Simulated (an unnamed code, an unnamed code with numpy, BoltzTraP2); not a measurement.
## What limits the mobility in BaS

Wanted: Fröhlich constants, polaron energies and a first estimate of mobilities in BaS. The cell was relaxed beforehand at this level; its volume lies 2.0 % over that of the starting entry.

Program: the unnamed code. Level of theory: DFT PBE, scalar-relativistic, plane waves, PAW. Results are calculated unless marked as measured.

**1. The starting structure**

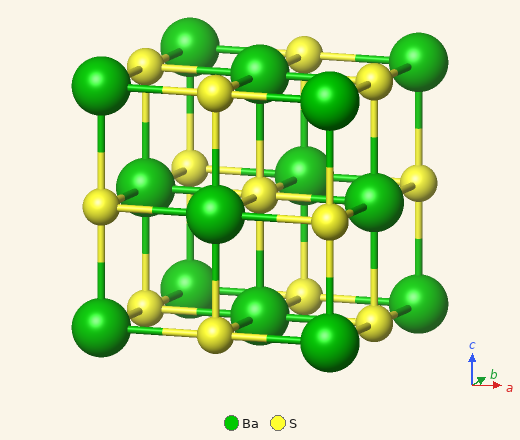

The starting structure, seen slightly off an axis (barium green, sulfur yellow). This picture shows the conventional cell, with its axes. Some periodic images of atoms are drawn too.

Structure file:

```cif
data_structure
_symmetry_space_group_name_H-M 'P 1'
_symmetry_Int_Tables_number 1
_cell_length_a 4.5458
_cell_length_b 4.5458
_cell_length_c 4.5458
_cell_angle_alpha 60.000
_cell_angle_beta 60.000
_cell_angle_gamma 60.000
_cell_volume 66.42
loop_
_atom_site_label
_atom_site_type_symbol
_atom_site_fract_x
_atom_site_fract_y
_atom_site_fract_z
_atom_site_occupancy
Ba1 Ba 0.00000 0.00000 0.00000 1
S2 S 0.50000 0.50000 0.50000 1
```

**2. Tight relaxation**

The runs that follow take small differences, which need a base closer to rest than an ordinary relaxation gives.

Contents of input.yaml:

```yaml
crystal:
  lattice:
    - [0.0, 3.2143927454, 3.2143927454]
    - [3.2143927454, 0.0, 3.2143927454]
    - [3.2143927454, 3.2143927454, 0.0]
  atoms:
    - { symbol: Ba, position: [0.0, 0.0, 0.0] }
    - { symbol: S, position: [0.5, 0.5, 0.5] }
kpoints:
  mp_grid: { grid: [8, 8, 8] }
hamiltonian:
  xc: pbe
scf:
  occupations: { method: fixed }
output:
  forces: true
  stress: true
  eigenvalues: true
relax:
  adjacent_minimum: "off"
  f_tol: 0.001
  max_steps: 60
  cell: { stress_tol: 0.01 }
```

Run with:

```
$ dft run input.yaml --threads 2 --pin off --max-ram 5120MiB --backend cpu --events-out ev --progress --plain --runs-dir out
```

Numbers of over 12 decimals in the logs are rounded to 6 here.

What it wrote:

```text
Engine: dft, x86_64-unknown-linux-gnu
Pseudopotentials: kind: paw
Pseudopotential: Ba, paw, valence charge 10, recommended cutoff 420 eV (normal), Ba.paw
Pseudopotential: S, paw, valence charge 6, recommended cutoff 420 eV (normal), S.paw
Functional definition: PBE
  parameter kappa = 0.804
  parameter beta = 0.066725
  exchange = pbe_x(kappa = kappa, mu = beta*pi^2/3)
[...]
--- Relaxed structure (1 steps of the walk, 1 accepted, 1 SCFs on fresh bases) ---
  F+E_penalty+E_count = -6855.86415217 eV   max|allowed force component| = 2.163e-29 eV/Å   (the final SCF, on the basis selected at the relaxed cell)
  cell:  # Å, volume = 66.4243 Å³
    - [0.0, 3.2143927454, 3.2143927454]
    - [3.2143927454, 0.0, 3.2143927454]
    - [3.2143927454, 3.2143927454, 0.0]
  atoms:
    - { symbol: Ba, position: [0.0, 0.0, 0.0] }
    - { symbol: S, position: [0.500000, 0.500000, 0.500000] }
[key lines of the parts left out:]
SCF converged after 5 iterations
Free energy (F): -6855.864152 eV
Fermi energy:    5.610413 eV
P = ⅓ Tr σ = -0.0073 GPa (-0.073 kbar)
```

Wall time 2.2 s (2 threads of Intel Xeon Platinum 8259CL at 2.50GHz (Skylake/Cascade Lake), shared host); peak memory 0.4 GiB.

Little changed from the start: no atom moved by 0.005 Å and no cell edge by 0.1 %.

Numbers from this step:

```yaml
free_energy: -6855.8642 eV
pressure: -0.007299 GPa
energy_per_atom: -3427.9321 eV
volume_per_atom: 33.21 Å³
vbm_k: 0, 0, 0
cbm_k: 0, -0.5, -0.5
gap_on_the_ground_state_mesh: 2.234 eV
direct_gap_on_the_ground_state_mesh: 2.350 eV
```

**3. Curvature at the band edges**

The curvature is taken from levels at small steps around each extremum, in 13 directions and at two step lengths.

input.yaml, the sections that differ from step 2:

```yaml
scf:
  occupations: { method: gaussian, width: 0.01 }
  n_extra_bands: 8
output:
  eigenvalues: true
  eigenstates:
    kpoints:
      - [0.0, -0.5, -0.5]
      - [0.0, -0.495907308, -0.495907308]
      - [0.004092692, -0.5, -0.495907308]
      - [0.004092692, -0.495907308, -0.5]
      - [0.00289397, -0.49710603, -0.49421206]
      - [-0.00289397, -0.49710603, -0.5]
      - [0.00289397, -0.49421206, -0.49710603]
      - [-0.00289397, -0.5, -0.49710603]
      [... 151 more points cut here ...]
checkpoint:
  read: start.run
  write: ck
  compress: false
  write_wavefunctions: false
  write_every: 100000
# crystal, kpoints, hamiltonian: as in step 2
# relax: removed
```

What it wrote:

```text
Warning: checkpoint.read: basis.xc_grid differs: saved 2, current 1 (points along each axis for each point of the dense box; where the key is left out runs that use forces, runs that use the stress, dielectric runs by a finite field, finite-displacement phonons, runs of phonons.displacement_patterns under a GGA or a meta-GGA, phonons by method: dfpt, dielectric runs by the response, runs on support functions, runs on [...]
[...]
--- Band table (eV; the first three rows and the last of 29) ---
  k-point 0: bands = [... 4 lower, -4.6532, 5.6104, 5.6104, 5.6104, 9.2022, 9.5695, 9.5695, 9.5695, ... 4 higher]
  k-point 1: bands = [... 4 lower, -4.3623, 5.2299, 5.4255, 5.4255, 9.5268, 9.7851, 9.7851, 9.8009, ... 4 higher]
  k-point 2: bands = [... 4 lower, -3.9257, 4.5360, 5.0520, 5.0520, 9.7183, 10.3920, 10.3920, 10.9621, ... 4 higher]
  k-point 28: bands = [... 4 lower, -4.0603, 4.5801, 5.1745, 5.1745, 9.8892, 9.8892, 11.8777, 12.4448, ... 4 higher]
[key lines of the parts left out:]
SCF converged after 3 iterations
Free energy (F): -6855.864176 eV
Fermi energy:    6.727230 eV
```

Elapsed: 3.6 s, on 2 threads; peak memory 0.4 GiB; 6.8 s of CPU time.

Numbers from this step:

* gap: 2.234 eV
* least direct gap at the extrema: 2.350 eV

Principal masses from central differences at 0.008 and 0.03 1/Å; none where several bands meet, where no mass tensor could be fitted or where the gap at the point is too small for a parabola. Band extrema:

```
      band  point  k1    k2    k3  valleys in the zone  degeneracy  E - E_VBM (eV)  direct gap there (eV)  m1 (m_e)  m2 (m_e)  m3 (m_e)  DOS mass of one valley (m_e)  conductivity mass (m_e)  non-parabolicity (1/eV)
conduction      X   0  -0.5  -0.5                    3           1           2.234                   2.35     0.339     0.339       1.3                         0.531                     0.45                        -
   valence      Γ   0     0     0                    1           3               0                  3.592         -         -         -                             -                        -                        -
   valence      X   0  -0.5  -0.5                    3           2         -0.1161                   2.35         -         -         -                             -                        -                        -
```

The refined gap is 2.234 eV, within a few meV of the value on the ground-state mesh. The valence top is threefold here, which spin–orbit coupling would split.

**4. Deformation potentials**

Levels of different cells share no zero. Differences between bands need none; single edges are taken against the potential at the nuclei and a deep semicore band.

This step: DFT PBE, scalar-relativistic, plane waves, PAW (unnamed code with numpy post-processing).

Numbers from this step:

```
bulk modulus                            : 41.8 GPa
conduction volume potential             : 5.087 eV, from the deepest semicore band
valence volume potential                : 3.717 eV, from the deepest semicore band
C11                                     : 89.8 GPa
C12                                     : 17.7 GPa
C44                                     : 18.7 GPa
shear deformation potential b           : -0.94 eV (Bir-Pikus, valence band at Γ)
shear deformation potential d           : -1.35 eV (Bir-Pikus, valence band at Γ)
Ξu of the X valleys                     : 0.656 eV, Herring-Vogt Xi_u of that conduction valley
effective acoustic potentials           : 5.11, 4.37 eV, electrons and holes, as the scattering model takes them: the volume part, with a shear part where a uniaxial potential or b and d were obtained; below cubic symmetry the r.m.s. over the strain directions that were run, each counted once
volume deformation potential of the gap : 1.37 eV, dE_gap/dlnV
pressure coefficient of the gap         : -32.8 meV/GPa
```

Central differences at +-0.005; hydro per unit volume strain; trig: xy = yz = xz; mean over a degenerate set; potential at the nuclei: smooth potential under a Gaussian of 0.2 Å, mean over atoms; neither reference gives absolute potentials. Deformation, by row:

```
strain        band  point  kx (Å⁻¹)  ky (Å⁻¹)  kz (Å⁻¹)  dE/d(strain), from the electrostatic potential at the nuclei (eV)  the same from the deepest semicore band (eV)  lowest branch less the mean (eV)  highest branch less the mean (eV)
 hydro  conduction      X    -0.977         0         0                                                              3.779                                         5.087                                 -                                  -
 hydro     valence      Γ         0         0         0                                                               2.41                                         3.717                                 0                                  0
    zz  conduction      X    -0.977         0         0                                                              3.552                                         4.871                                 -                                  -
    zz  conduction      X         0         0    -0.977                                                              4.208                                         5.528                                 -                                  -
    zz     valence      Γ         0         0         0                                                              2.408                                         3.728                            -1.881                               0.94
  trig  conduction      X    -0.977         0         0                                                             -0.011                                        -0.003                                 -                                  -
  trig     valence      Γ         0         0         0                                                             -0.002                                         0.006                            -4.677                              2.338
```

One per cent more volume, by uniform scaling, moves the gap of 2.23 eV by +14 meV.

**5. Zone-centre phonons and dielectric response**

The response to fields and displacements at Γ gives ε∞, the Born charges and the optical modes.

This step: DFT PBE, scalar-relativistic, plane waves, PAW (unnamed code).

input.yaml, the sections that differ from step 3:

```yaml
scf:
  occupations: { method: fixed }
output:
  eigenvalues: true
phonons:
  method: dfpt
  dielectric: true
  rigid_motions: translations
# crystal, kpoints, hamiltonian: as in step 3
# checkpoint: removed
```

What it wrote:

```text
[...]
Crystal: 2 atoms, lattice volume = 66.424 Å³
Basis set: ecut = 420 eV, 1291 PW (Γ), exchange–correlation on 64×64×64 points (8 copies of the dense FFT grid, shifted against one another)
Bands: 12, of which v1, the nominal top of the filled ones, is band 8 counted from 1 (7 counted from 0)
Symmetry: 48 space group operations
k-points: 59 of 512 (irreducible under 8 space group operations, time reversal used)
[...]
optical modes at Γ + LO–TO along q̂ = [1.0000, 0.0000, 0.0000]:
      ω (cm⁻¹)  modes    IR ((D/Å)²/amu)
[...]
optical modes at Γ + LO–TO along q̂ = [0.0000, 1.0000, 0.0000]:
      ω (cm⁻¹)  modes    IR ((D/Å)²/amu)
        135.25      2            12.0274
        242.89      1             6.0137
  optical modes at Γ + LO–TO along q̂ = [0.0000, 0.0000, 1.0000]:
      ω (cm⁻¹)  modes    IR ((D/Å)²/amu)
        135.25      2            12.0274
        242.89      1             6.0137
[key lines of the parts left out:]
SCF converged after 7 iterations
Free energy (F): -6855.864152 eV
Fermi energy:    5.610416 eV
```

Elapsed: 25 s, on 2 threads; peak memory 0.6 GiB.

Numbers from this step:

```
Γ frequencies : 0, 0, 0, 135.2, 135.2, 135.2 cm⁻¹ (negative: imaginary), no LO-TO term
point group   : m-3m
```

ε∞:

```
4.74 0.00 0.00
0.00 4.74 0.00
0.00 0.00 4.74
```

ε₀ (ions relaxed, fixed cell):

```
15.30  0.00  0.00
 0.00 15.30  0.00
 0.00  0.00 15.30
```

Born charge (rows field, columns displacement) (e), principal values of the symmetric part by kind of site:

```
atom  atoms with these values    low  middle   high   mean
 Ba1                        1   2.60    2.60   2.60   2.60
  S2                        1  -2.60   -2.60  -2.60  -2.60
```

In full for Ba1:

```
2.60 0.00 0.00
0.00 2.60 0.00
0.00 0.00 2.60
```

Transverse modes. Infrared lines, with heights relative to the strongest:

```
position (cm⁻¹)  label  IR intensity ((D/A)^2/amu), degenerate modes summed, relative
            135    T1u                                                            100
```

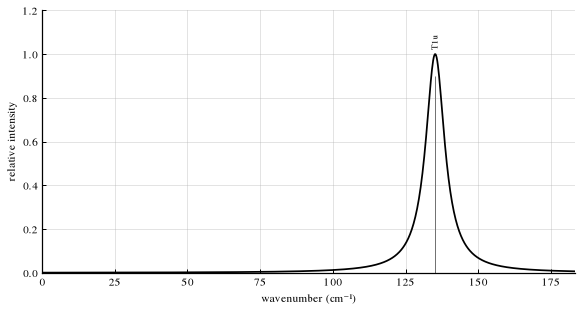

The infrared spectrum, broadened with Lorentzians of width 8 cm⁻¹; bars mark the lines.

No LO-TO term; unit eigenvectors of the mass-weighted matrix. The modes at Γ (shares of kinetic energy by element, %):

```
mode  frequency (cm⁻¹)  symmetry  Ba %  S %
   1               0.0       T1u    81   19
   2               0.0       T1u    81   19
   3               0.0       T1u    81   19
   4             135.2       T1u    19   81
   5             135.2       T1u    19   81
   6             135.2       T1u    19   81
```

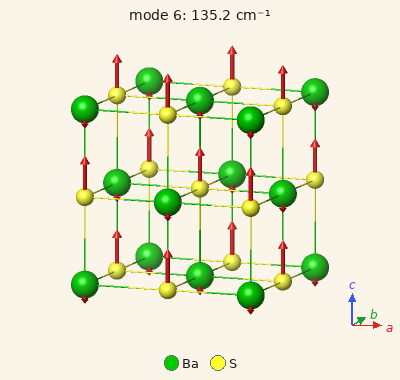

Displacement patterns of mode 6 at Γ; arrows are exaggerated. Some periodic images of atoms are drawn too.

The ions raise the dielectric constant from 4.74 to 15.3, as means over the axes. At Γ itself the modes leave out the LO-TO term; with it the longitudinal polar modes lie above their transverse partners.

**6. Models fed with these numbers**

The masses and dielectric data now enter closed formulas: Feynman's polaron for polar coupling, and, with the potentials and the stiffness, relaxation times for acoustic, polar and impurity scattering.

This step: DFT PBE, scalar-relativistic, plane waves, PAW (unnamed code with numpy post-processing).

Numbers from this step:

* electron hydrogenic level: 26.2 meV, effective-mass donor or acceptor, conductivity mass and static constant
* electron bohr radius: 18 Å
* hole hydrogenic level: 51.9 meV, effective-mass donor or acceptor, conductivity mass and static constant
* hole bohr radius: 9.07 Å
* Wannier exciton binding: 181, 17.4 meV, with eps_inf and with eps_static

Parabolic valleys; elastic rates added, polar scattering with in-scattering (Rode's ladder). Electrons at 300 K, model:

```
n = N_ionised (cm^-3)  mobility (cm²/Vs)  |S| (uV/K)  conductivity (S/cm)  power factor (uW/cm K²)
              1.00e15               40.3        1078              0.00646                   0.0075
              1.00e16               40.2         880               0.0644                   0.0498
              1.00e17               39.7         683                0.635                    0.296
              1.00e18               37.5         489                 6.01                     1.44
              1.00e19               33.9         301                 54.4                     4.94
              1.00e20               33.9         136                  543                       10
```

Isotropic Froehlich model, one effective LO mode; binding, v, w, mass and radius near 0 K, while the mobility takes v and w at 300 K. Polarons, by row:

```
 carrier  Froehlich alpha  alpha hw (meV)  Feynman binding energy (meV)     v     w  model mass v²/w² (band masses)  radius (Å)  Hellwarth mobility at 300 K (cm²/Vs)
electron             2.25            67.8                          70.3  3.24  2.63                            1.52        25.4                                  23.5
    hole             3.59             108                           115  3.52  2.39                            2.17        12.2                                  5.42
```

300 K, model. Mobility, electron, mobility against carriers:

```
carriers (cm^-3)  mobility, electron, mobility (cm²/Vs)
          1.0e15                                   40.3
          1.0e16                                   40.2
          1.0e17                                   39.7
          1.0e18                                   37.5
          1.0e19                                   33.9
          1.0e20                                   33.9
```

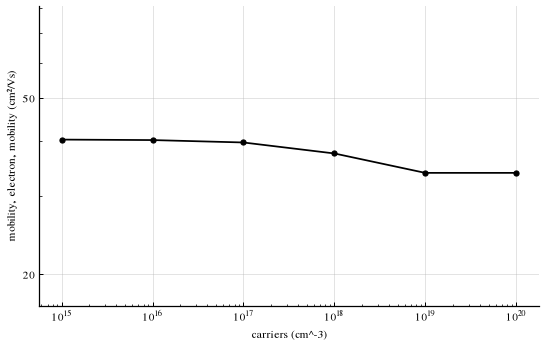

Mobility, electron, mobility, plotted against carriers.

Models at n = N_ionised = 1e16 cm^-3; no intervalley or optical deformation scattering. The electron mobility by temperature; values in cm²/Vs:

```
temperature (K)  Hellwarth polaron  acoustic  polar optical  impurity  total
            100                131      5300            658     20600    531
            150               53.8      2880            171     33300    157
            200               35.3      1870           84.2     47300   79.5
            300               23.5      1020           42.1     78300   40.2
            400               19.1       663           30.5     1.1e5     29
            500               16.8       474           25.3     1.5e5   23.8
            700               14.1       286           20.3     2.3e5   18.6
```

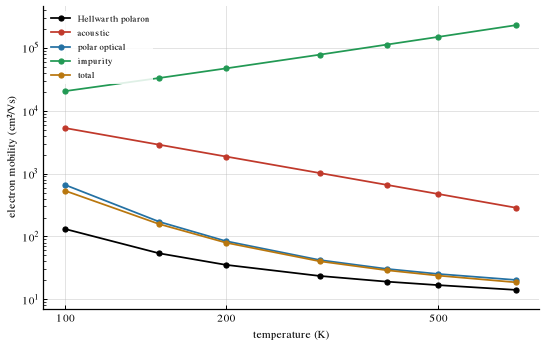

Electron mobility against temperature.

Models at n = N_ionised = 1e16 cm^-3; no intervalley or optical deformation scattering. Table of hole mobility, Hellwarth polaron by temperature:

```
temperature (K)  hole mobility, Hellwarth polaron (cm²/Vs)
            100                                       28.7
            150                                       11.7
            200                                       7.81
            300                                       5.42
            400                                       4.57
            500                                       4.12
            700                                       3.62
```

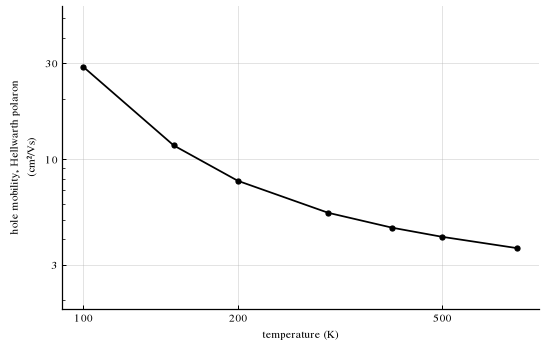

Hole mobility, Hellwarth polaron against temperature.

Formulas: α = (e²/4πε₀ħ)(1/ε∞ − 1/ε₀)√(m/2ħω) with the density-of-states mass of one valley; Feynman's variational v and w at temperature (Ōsaka), with Hellwarth's mobility on the conductivity mass; acoustic rate ∝ D² kT g(E)/C; Brooks–Herring impurities; elastic rates added at each energy, and the polar term solved with its in-scattering on Rode's ladder of energies E ± ħω; hydrogenic level 13.6 eV · m/ε₀² on the conductivity mass. The relaxation-time rows were computed again from the same inputs, since a first pass had left out the in-scattering and read low.

The models took:

| Property | Result |
| --- | --- |
| masses from | DFT PBE, scalar-relativistic, plane waves, PAW  |
| coupling from | DFT PBE, scalar-relativistic, plane waves, PAW  |
| ε∞ | 4.744  |
| ε static | 15.3  |
| LO energy | 30.11 meV, effective (Hellwarth-Biaggio B) |
| longitudinal modulus | 75.9 GPa |
| potential reference | deepest semicore band  |
| electron DOS mass | 0.531 m_e, one valley and band |
| electron conductivity mass | 0.45 m_e |
| electron valleys or bands | 3  |
| electron deformation potential | 5.11 eV (0.5 at least) |
| hole DOS mass | 1.35 m_e, one valley and band |
| hole conductivity mass | 0.892 m_e |
| hole valleys or bands | 3  |

**7. What came out**

```json
{"electron polaron": "α = 2.25, binding 70.3 meV, Hellwarth mobility (polar modes) 23.5 cm²/Vs at 300 K", "hole polaron": "α = 3.59, binding 115 meV, Hellwarth mobility (polar modes) 5.42 cm²/Vs at 300 K", "electron mobility, model, 300 K, 1e17 cm⁻³": "39.7 cm²/Vs", "electron hydrogenic level": "26.2 meV, effective-mass donor or acceptor, conductivity mass and static constant", "electron bohr radius": "18 Å", "hole hydrogenic level": "51.9 meV, effective-mass donor or acceptor, conductivity mass and static constant", "hole bohr radius": "9.07 Å", "Wannier exciton binding": "181, 17.4 meV, with eps_inf and with eps_static"}
```

In words: The relaxation-time mobilities include in-scattering, computed again from the inputs after a first pass without it. Both carriers couple with intermediate strength, and form large polarons of raised mass. No relaxation-time mobility is given for the hole: its polar coupling is too strong for a scattering picture. The continuum model cannot tell whether a carrier traps itself on a few atoms, as holes do in many halides and oxides. Two models stand side by side: the polaron model dresses the carrier and counts polar modes alone, while the relaxation-time model keeps the bare mass and adds acoustic and impurity scattering, so their mobilities need not agree. Hellwarth's formula also reads low where kT is well under the phonon energy, by about 3kT/2ħω. For electrons at 300 K and 1e16 cm⁻³ the polar optical scattering limits the model's mobility. These are closed-form models on parabolic, isotropic bands, good for trends. They leave out intervalley, optical deformation and piezoelectric scattering, so where polar coupling is weak the mobilities can be several times too high, for holes up to ten times. Semilocal functionals usually give gaps that are too small, and light masses that are too light along with them. Spin–orbit coupling is left out, which can shift and split bands of the heavier elements.

[Launcher and loader lines and one remark on files are left out of these logs.]

[Logs are printed without paths, hosts, clocks, repeated set-up lines and the standing remarks that a program may print on its own settings, such as how far it seeks lower states.]

[Hosts, paths, dates, database ids (printed as entryN), source tags and the programs' standing remarks are cut or masked in the printed files.]
